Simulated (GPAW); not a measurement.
# Li2S (P6_3/mmc): the Li K absorption edge, part 2 of 3

Aim: the near-edge shape at the Li K edge of Li2S (P6_3/mmc), and what the core hole does to it.

GPAW 26.7.0; X-ray absorption from dipole matrix elements to empty bands, plane-wave PAW LDA.

So far. Step 2 (Ground state of the crystal): The mesh shows a gap of 3.09 eV, so the hole is first treated in a charged cell, without the excited electron. Step 3 (Spectrum without a core hole, Li atom 3): Main maxima below 24 eV (height): 1.0 eV (0.67), 4.2 eV (1.51), 7.9 eV (1.08) and 10.7 eV (1.26). A K edge sees empty p states on the absorber.

### 5. Spectrum with FCH, Li atom 3

The holes are 6.8 Å apart. In GPAW the data set carries the hole's charge, so charge=0 means a charged cell and charge=-1 a neutral one. The excited electron is left out and a uniform background balances the charge. After the field has converged, empty bands are computed with the density fixed and the dipole matrix elements are summed.

File xas.py:

```python
import numpy as np
from ase import Atoms
from ase.parallel import parprint, paropen
from gpaw import GPAW, PW, FermiDirac, Mixer, MixerDif, setup_paths
from gpaw.test import gen
setup_paths.insert(0, '.')
gen('Li', name='fch1s', xcname='LDA', corehole=(1, 0, 1), write_xml=True)
from gpaw.mpi import world
world.barrier()

atoms = Atoms('S6Li12',
    cell=[[0, 6.80576801, 0],
     [-5.89396799, 3.40288401, 0],
     [0, 0, 7.107135]],
    scaled_positions=[[0.33333333, 0.66666667, 0.75],
     [0.66666667, 0, 0.75],
     [0, 0.33333333, 0.75],
     [0.33333333, 0, 0.25],
     [0.66666667, 0.33333333, 0.25],
     [0, 0.66666667, 0.25],
     [0.33333333, 0, 0.592125],
     [0.66666667, 0.33333333, 0.592125],
     [0, 0.66666667, 0.592125],
     [0.33333333, 0, 0.907875],
     [0.66666667, 0.33333333, 0.907875],
     [0, 0.66666667, 0.907875],
     [0.33333333, 0.66666667, 0.407875],
     [0.66666667, 0, 0.407875],
     [0, 0.33333333, 0.407875],
     [0.33333333, 0.66666667, 0.092125],
     [0.66666667, 0, 0.092125],
     [0, 0.33333333, 0.092125]],
    pbc=True)
atoms.calc = calc = GPAW(legacy_gpaw=True, mode=PW(500, force_complex_dtype=True), xc='LDA', setups={6: 'fch1s'},
    kpts={'size': (3, 3, 2), 'gamma': True}, occupations=FermiDirac(0.02),
    charge=0, mixer=Mixer(0.1, 5, 50), maxiter=150,
    convergence={'density': 0.0001, 'eigenstates': 1e-6}, txt='scf.txt')
energy = atoms.get_potential_energy() + calc.get_reference_energy()
ef = calc.get_fermi_level()
out = dict(energy=energy, fermi=ef, forces=atoms.get_forces().tolist())
parprint(f'all-electron energy {energy:.4f} eV, Fermi level {ef:.4f} eV')
ev = np.array([[calc.get_eigenvalues(k, s) for k in range(len(calc.get_ibz_k_points()))] for s in range(calc.get_number_of_spins())])
out['homo'], out['lumo'], out['counts'] = ev[ev < ef].max(), ev[ev > ef].min(), sorted(set((ev < ef).sum((0, 2)).tolist()))
out['filled'] = (ev[:, 0] < ef).sum(1).tolist()

from ase.units import Ha
from gpaw.xas import dipole_matrix_elements
nb = int(calc.get_number_of_electrons() / 2) + 172
top, nb = nb, nb + 8 + nb // 12
nscf = calc.fixed_density(kpts={'size': (3, 3, 3), 'gamma': True}, nbands=nb,
    convergence={'bands': top, 'eigenstates': 5e-3}, maxiter=60, txt='nscf.txt')
cell = atoms.cell.array
ops = [cell.T @ U.T @ np.linalg.inv(cell.T) for U in nscf.wfs.kd.symmetry.op_scc]
filled = [24]  # bands filled in the ground state, by spin
E = np.arange(-6, 34, 0.1)
fwhm = np.interp(E, [4, 25], [0.9, 3.5])
Y, X, zero, highest = 0, 0, 1e9, 1e9
for spin in range(nscf.get_number_of_spins()):
    wfs = nscf.wfs
    mine = wfs.bd.get_slice()  # this rank's bands
    A = dipole_matrix_elements(wfs.setups[6])
    eps = np.zeros((wfs.kd.nibzkpts, nb))
    d = np.zeros((3, A.shape[1], wfs.kd.nibzkpts, nb), complex)
    for kpt in wfs.kpt_u:
        if kpt.s == spin and 6 in kpt.P_ani:
            eps[kpt.k, mine] = kpt.eps_n * Ha
            d[:, :, kpt.k, mine] = (kpt.weight * wfs.nspins / 2) ** 0.5 * np.inner(A, kpt.P_ani[6])
    world.sum(eps)
    world.sum(d)
    T = np.einsum('amkn,bmkn->abkn', d, d.conj()).real
    T = sum(np.einsum('ai,ijkn,bj->abkn', R, T, R) for R in ops) / len(ops)
    empty = np.ones_like(eps, bool) & (np.arange(nb) >= filled[spin])
    zero, highest = min(zero, eps[empty].min()), min(highest, eps[:, top - 1].min())
    lines = [(eps, T, empty)] if spin == 0 else lines + [(eps, T, empty)]
for eps, T, empty in lines:
    f = np.einsum('aakn->akn', T).reshape(3, -1)
    x = eps.ravel() - zero
    w = np.interp(x, E, fwhm) / 2.35482
    g = np.exp(-0.5 * ((E[:, None] - x) / w) ** 2) / (w * (2 * np.pi) ** 0.5)
    Y = Y + (f * empty.ravel()) @ g.T
    X = X + (f * ~empty.ravel()) @ g.T
out.update(E=E.round(2).tolist(), xas=Y.tolist(), xes=X.tolist(), zero=zero, valid=highest - zero, nk=len(eps), nb=nb)
for i in range(0, len(E), 10):
    parprint(f'{E[i]:7.2f}', *(f'{v:10.3e}' for v in Y[:, i]))
import json
with paropen('out.json', 'w') as f:
    json.dump(out, f)
```

The run is started by

```console
> OMP_NUM_THREADS=1 mpirun -n 4 gpaw python xas.py
```

Numbers of over 12 decimals in the logs are rounded to 6 here.

Output:

```text
Input parameters:
  convergence: {density: 0.0001,
                eigenstates: 1e-06}
  kpts: {gamma: True,
         size: (3, 3, 2)}
  maxiter: 150
  mixer: {backend: pulay,
          beta: 0.1,
          method: separate,
          nmaxold: 5,
          weight: 50}
  mode: {ecut: 500.0,
         force_complex_dtype: True,
         name: pw}
  occupations: {fixmagmom: False,
                name: fermi-dirac,
                width: 0.02}
  setups: {6: fch1s}

Initialize ...

[... PAW data sets ...]

Reference energy: -67275.420612  # eV

Spin-paired calculation

[... convergence settings ...]
Symmetries present (total): 1
  [... symmetry matrices ...]

18 k-points: 3 x 3 x 2 Monkhorst-Pack grid + [0.000000,0.000000,1/4]
10 k-points in the irreducible part of the Brillouin zone
       k-points in crystal coordinates                weights
   0:     0.00000000    0.00000000    0.00000000          1/18
   1:     0.00000000    0.00000000    0.50000000          1/18
   2:     0.00000000    0.33333333    0.00000000          2/18
   3:     0.00000000    0.33333333    0.50000000          2/18
   4:     0.33333333   -0.33333333    0.00000000          2/18
   5:     0.33333333   -0.33333333    0.50000000          2/18
   6:     0.33333333    0.00000000    0.00000000          2/18
   7:     0.33333333    0.00000000    0.50000000          2/18
   8:     0.33333333    0.33333333    0.00000000          2/18
   9:     0.33333333    0.33333333    0.50000000          2/18

Wave functions: Plane wave expansion
  Cutoff energy: 500.000 eV
  Number of coefficients (min, max): 7225, 7298
  Pulay-stress correction: 0.000000 eV/Ang^3 (de/decut=0.000000)
  Using FFTW library
  Wavefunction extrapolation:
    Improved wavefunction reuse through dual PAW basis

Occupation numbers: Fermi-Dirac:
  width: 0.0200  # eV

Eigensolver
   Davidson(niter=2)

Densities:
  Coarse grid: 36*36*40 grid
  Fine grid: 72*72*80 grid
  Total Charge: 1.000000

Density mixing:
  Method: separate
  Backend: pulay
  Linear mixing parameter: 0.1
  old densities: 5
  Width of damping distribution: 1.1
  Damping of long wavelength oscillations: 50

[... Hamiltonian set-up ...]
Number of atoms: 18
Number of atomic orbitals: 72
Number of bands in calculation: 33
Number of valence electrons: 48
Bands to converge: occupied

... initialized

Initializing position-dependent things.

Density initialized from atomic densities
Creating initial wave functions:
  33 bands from LCAO basis set

              Li

        Li    Li Li

        Li  S    Li
         Li   S   Li

        SLi Li   SLi

            Li

Atomic positions and initial magnetic moments

Positions:
   0 S     -3.929312    4.537179    5.330351    ( 0.0000,  0.0000,  0.0000)
   1 S      0.000000    4.537179    5.330351    ( 0.0000,  0.0000,  0.0000)
   2 S     -1.964656    1.134295    5.330351    ( 0.0000,  0.0000,  0.0000)
   3 S      0.000000    2.268589    1.776784    ( 0.0000,  0.0000,  0.0000)
   4 S     -1.964656    5.671473    1.776784    ( 0.0000,  0.0000,  0.0000)
   5 S     -3.929312    2.268589    1.776784    ( 0.0000,  0.0000,  0.0000)
   6 Li     0.000000    2.268589    4.208312    ( 0.0000,  0.0000,  0.0000)
[...]
15 Li    -3.929312    4.537179    0.654745    ( 0.0000,  0.0000,  0.0000)
  16 Li     0.000000    4.537179    0.654745    ( 0.0000,  0.0000,  0.0000)
  17 Li    -1.964656    1.134295    0.654745    ( 0.0000,  0.0000,  0.0000)

Unit cell:
           periodic     x           y           z      points  spacing
  1. axis:    yes    0.000000    6.805768    0.000000    36     0.1637
  2. axis:    yes   -5.893968    3.402884    0.000000    36     0.1637
  3. axis:    yes    0.000000    0.000000    7.107135    40     0.1777

  Lengths:   6.805768   6.805768   7.107135
  Angles:   90.000000  90.000000  60.000000

Effective grid spacing dv^(1/3) = 0.1765

iter:   1   -89.288681
iter:   2   -88.126493   -1.71  -0.87
iter:   3   -87.182258   -1.49  -0.95
iter:   4   -87.091401   -2.81  -1.16
iter:   5   -87.090663   -2.34  -1.31
iter:   6   -87.076131c  -2.76  -1.84
iter:   7   -87.062575   -3.30  -2.03
iter:   8   -87.062001c  -4.22  -2.41
iter:   9   -87.061527c  -4.30  -2.50
iter:  10   -87.061323c  -4.90  -2.88
iter:  11   -87.061273c  -5.98  -3.02
iter:  12   -87.061263c  -5.42  -3.10
iter:  13   -87.061236c  -6.09c -3.32
iter:  14   -87.061234c  -7.43c -3.64
iter:  15   -87.061232c  -6.88c -3.76
iter:  16   -87.061231c  -7.58c -4.21c

Converged after 16 iterations.

Dipole moment: (-0.000000, -0.136120, 0.465575) |e|*Ang

Energy contributions relative to reference atoms: (reference = -67275.420612)

Kinetic:        +53.853304
Potential:      -67.979016
External:        +0.000000
XC:             -73.157040
Entropy (-ST):   -0.000000
Local:           +0.221521
SIC:             +0.000000
--------------------------
Free energy:    -87.061231
Extrapolated:   -87.061231

Showing only first 2 kpts
 Kpt  Band  Eigenvalues  Occupancy
  0    22      1.67826    2.00000
  0    23      1.67826    2.00000
  0    24      4.22133    0.00000
  0    25      4.22133    0.00000

  1    22      1.57826    2.00000
  1    23      1.57826    2.00000
  1    24      5.25057    0.00000
[...]
Fermi level: 2.64100

Gap: 2.543 eV
Transition (v -> c):
  (s=0, k=0, n=23, [0.00, 0.00, 0.00]) -> (s=0, k=0, n=24, [0.00, 0.00, 0.00])
No difference between direct/indirect transitions

Forces in eV/Ang:
  0 S    -0.94822    0.54746   -0.63307
  1 S     0.00000   -1.09491   -0.63307
  2 S     0.94822    0.54746   -0.63307
  3 S    -0.00000   -0.00000    1.63414
  4 S     0.00000   -0.00000   -0.06452
  5 S    -0.00000   -0.00000   -0.06452
  6 Li   -0.00000   -0.00000    0.01770
[...]
15 Li    0.12232   -0.07062    0.18977
 16 Li   -0.00000    0.14124    0.18977
 17 Li   -0.12232   -0.07062    0.18977
Scalar-relativistic atomic LDA calculation for Li (Lithium, Z=3)
Core hole in 1s state (1s occupation: 1.0)
300 radial gridpoints.
|------------------------------------------------|
|------------------------------------------------|
[... the atom generator's iteration count ...]

Energy contributions:
-------------------------
Kinetic:       +4.802428
XC:            -0.868730
Potential:     -8.792701
-------------------------
Total:         -4.859003

state      eigenvalue         ekin         rmax
-----------------------------------------------
1s^1.0 :    -3.111117     4.172383        0.342
2s^1.0 :    -0.451969     0.630045        2.146
2p^0.0 :    -0.373048     0.566752        1.896
-----------------------------------------------
(units: Bohr and Hartree)

Generating PAW setup
Kinetic energy of the core from tauc = 4.172937
Cutoffs:
rc(s)=2.000
rc(p)=2.000
rc(d)=2.000
rc(vbar)=1.800
rc(comp)=2.000
rc(nct)=2.000

Kinetic energy of the core states: 4.172383
Charge: 1.0
Core electrons: 1.0
Valence electrons: 1.0
Pseudo-core charge: 0.040575
Shape function alpha=2.500
Pseudo-electron charge 1.068451
state    eigenvalue         norm
--------------------------------
2s(1) :    -0.451969     1.027876
*s    :     0.548031
2p(0) :    -0.373048     0.945113
*p    :     0.626952
*d    :     0.000000
--------------------------------

Diagonalizing with gridspacing h=0.050

state   all-electron     PAW
-------------------------------
2s:      -0.451969    -0.451984
2p:      -0.373048    -0.373160
*d:                   -0.093511
*f:                   -0.020693
-------------------------------
all-electron energy -67362.4818 eV, Fermi level 2.6410 eV
[...]
31.00  1.087e-03  1.087e-03  8.399e-04
  32.00  1.141e-03  1.141e-03  8.723e-04
  33.00  1.175e-03  1.173e-03  9.354e-04
```

Wall time 1.9 min (4 MPI ranks of Intel Xeon Platinum 8488C (Sapphire Rapids), shared host); peak memory 0.49 GiB; 7.5 min of CPU time.

The Li K spectrum, Li atom 3, full core hole (charged cell) (energy from the lowest empty level; intensity scaled to a mean of 1 over the first 20 eV; polarised curves are means over the symmetry-equivalent atoms):

```csv
E (eV),isotropic,ε ⊥ c,ε ∥ c
-2.0,0.00,0.00,0.00
-0.5,0.04,0.05,0.02
1.0,3.11,3.44,2.47
2.5,1.71,1.70,1.71
4.0,0.99,1.07,0.85
5.5,0.65,0.71,0.54
7.0,0.97,0.97,0.97
8.5,0.95,1.02,0.82
10.0,0.99,1.00,0.96
11.5,0.84,0.79,0.96
13.0,0.76,0.72,0.84
14.5,0.73,0.79,0.62
16.0,0.66,0.70,0.57
17.5,0.66,0.62,0.76
19.0,0.60,0.45,0.91
20.5,0.49,0.42,0.63
22.0,0.41,0.44,0.36
23.5,0.38,0.42,0.32
25.0,0.38,0.40,0.34
26.5,0.33,0.35,0.30
28.0,0.29,0.30,0.26
29.5,0.29,0.31,0.26
```

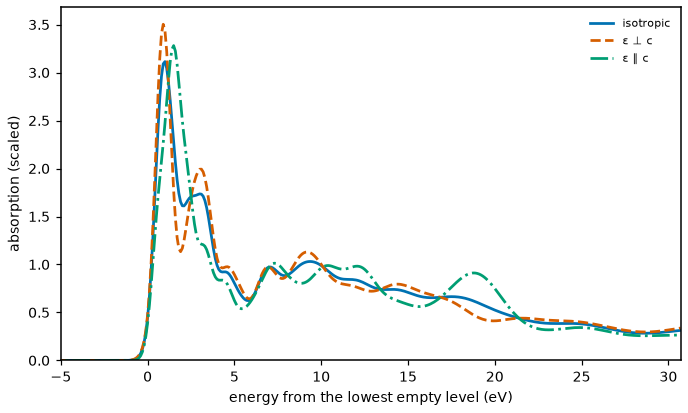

The Li K edge, Li atom 3, full core hole (charged cell): main maxima at 1.0, 3.0 and 9.4 eV.

Main maxima below 24 eV (height): 1.0 eV (3.11), 3.0 eV (1.74), 7.0 eV (0.97) and 9.4 eV (1.03). 

The hole costs E(hole) − E(ground) = 54.54 eV, and the lowest empty level of the hole cell on the spectrum's mesh lies at 4.22 eV, which puts the zero at 58.76 eV. One term is added: -3.34 eV, since the hole is spin-paired here and a spin-polarised one costs that much less in the free atom (computed apart). The photon energy is then 55.42 eV. The tabulated edge of the element is 54.7 eV. The functional and the charged cell's background leave an error in such absolute values: in the free atom LDA prices this hole 1.0 eV below PBE (computed apart), and PBE is itself good to a few eV.

### 6. Spectrum with HCH, Li atom 3

The holes are 6.8 Å apart. The data set carries half a charge, which charge=0 leaves uncompensated but for the background. Half a hole is Slater's transition state, a compromise that weakens the attraction. After the field has converged, empty bands are computed with the density fixed and the dipole matrix elements are summed.

Changed against the first core-hole run: core hole from full to half.

xas.py: that of step 5 with these lines changed.

```diff
@@ -6,3 +6,3 @@
 setup_paths.insert(0, '.')
-gen('Li', name='fch1s', xcname='LDA', corehole=(1, 0, 1), write_xml=True)
+gen('Li', name='hch1s', xcname='LDA', corehole=(1, 0, 0.5), write_xml=True)
 from gpaw.mpi import world
@@ -33,3 +33,3 @@
     pbc=True)
-atoms.calc = calc = GPAW(legacy_gpaw=True, mode=PW(500, force_complex_dtype=True), xc='LDA', setups={6: 'fch1s'},
+atoms.calc = calc = GPAW(legacy_gpaw=True, mode=PW(500, force_complex_dtype=True), xc='LDA', setups={6: 'hch1s'},
     kpts={'size': (3, 3, 2), 'gamma': True}, occupations=FermiDirac(0.02),
```

Output:

```text
Input parameters:
  convergence: {density: 0.0001,
                eigenstates: 1e-06}
  kpts: {gamma: True,
         size: (3, 3, 2)}
  maxiter: 150
  mixer: {backend: pulay,
          beta: 0.1,
          method: separate,
          nmaxold: 5,
          weight: 50}
  mode: {ecut: 500.0,
         force_complex_dtype: True,
         name: pw}
  occupations: {fixmagmom: False,
                name: fermi-dirac,
[...]
*p    :     0.824369
*d    :     0.000000
--------------------------------

Diagonalizing with gridspacing h=0.050

state   all-electron     PAW
-------------------------------
2s:      -0.257231    -0.257224
2p:      -0.175631    -0.175668
*d:                   -0.021916
*f:                    0.024672
-------------------------------
all-electron energy -67392.8004 eV, Fermi level 2.7243 eV
[...]
32.00  1.203e-03  1.203e-03  9.262e-04
  33.00  1.226e-03  1.226e-03  9.879e-04
[key lines of the parts left out:]
Converged after 14 iterations.
Dipole moment: (-0.000000, -0.081452, 0.229523) |e|*Ang
Free energy:    -79.479086
Fermi level: 2.72428
```

The job ended after 89 s (4 MPI ranks; peak memory 0.49 GiB; 5.9 min of CPU time).

```
E (eV)  first run  this run
  -2.0       0.00      0.00
  -1.0       0.00      0.00
   0.0       0.45      0.11
   1.0       3.11      1.25
   2.0       1.61      0.97
   3.0       1.74      1.94
   4.0       0.99      1.36
   5.0       0.81      1.08
   6.0       0.65      0.71
   7.0       0.97      1.00
   8.0       0.89      0.88
   9.0       1.02      1.08
  10.0       0.99      1.20
  11.0       0.86      1.00
  12.0       0.84      0.97
  13.0       0.76      0.98
  14.0       0.74      0.93
  15.0       0.71      0.90
  16.0       0.66      0.83
  17.0       0.66      0.81
  18.0       0.66      0.79
  19.0       0.60      0.76
  20.0       0.53      0.72
  21.0       0.46      0.64
  22.0       0.41      0.55
  23.0       0.39      0.49
  24.0       0.39      0.47
  25.0       0.38      0.46
  26.0       0.35      0.42
  27.0       0.32      0.37
  28.0       0.29      0.32
  29.0       0.28      0.30
  30.0       0.30      0.30
```

The scaled spectrum changes by 40 % r.m.s. Another feature, at 2.9 eV (1.95), becomes the highest below 16 eV; the one at 1.0 eV (3.11) is now at 1.2 eV (1.33).

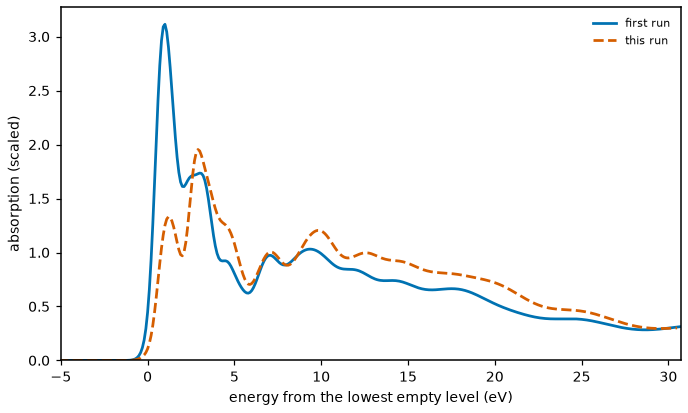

The effect of the change (core hole from full to half).

[end of part 2 of 3]

[Banner, clock and machine lines of the logs are left out without a mark of their own.]

[Logs are printed without paths, hosts, clocks, repeated set-up lines and the standing remarks that a program may print on its own settings, such as how far it seeks lower states.]

[Hosts, paths, dates, database ids (printed as entryN), source tags and the programs' standing remarks are cut or masked in the printed files.]

[Lists of maxima count a maximum above −3 eV only where it reaches 4 % of the highest in the window and stands out from its surroundings by 2 % of it (1.5 % where it reaches 55 %); shoulders and weaker maxima are passed over, and of the rest the first, up to two pre-edge ones and the few strongest are named.]
